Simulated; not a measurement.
# Zone-centre vibrations of CsH

CsH, cubic, space group Pm3̄m (No. 221); a = 3.630 Å. Zone-centre modes computed with LDA by linear response. Each line is drawn with a width of 12 cm⁻¹, chosen for the plot; the lines are those of transverse modes, and the longitudinal ones of polar modes lie higher.

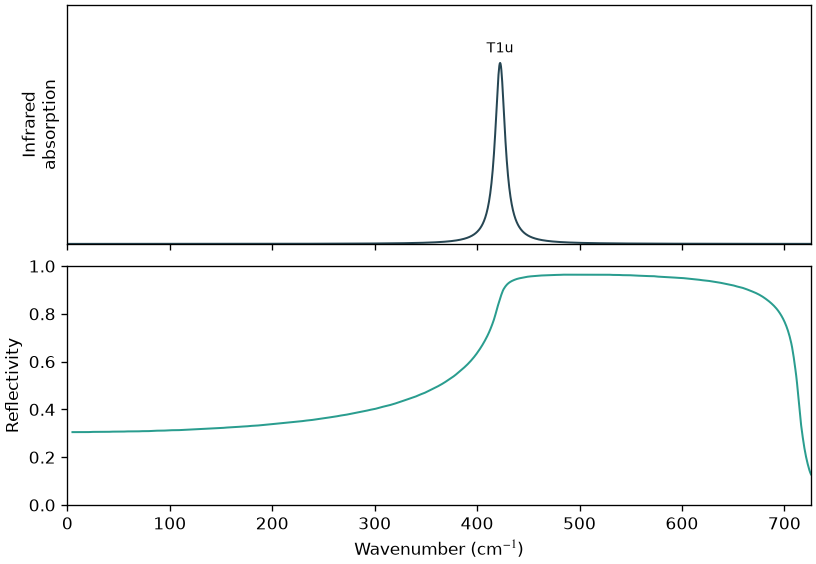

With two atoms in the primitive cell there are 3 optical modes. The two transverse ones lie at 422.5 cm⁻¹; the longitudinal one is lifted by its electric field. The vibrations raise the dielectric constant from 4.22 (electrons alone) to 12.03. By the Lyddane–Sachs–Teller relation the longitudinal partner of the single infrared mode then lies at 713 cm⁻¹. More than 80 % of the light is reflected from about 420 to 695 cm⁻¹: the reststrahlen band. The reflectivity treats each mode as an oscillator whose damping is assumed to be 2 % of its frequency.

Whether CsH takes this structure at room conditions isn't tested here.

Measured cost: 5.8 s on 4 threads of Arm Neoverse V1, shared host (DFPT phonons, LDA, CsH, 2 atoms, k-mesh 8×8×8, cutoff 420 eV).
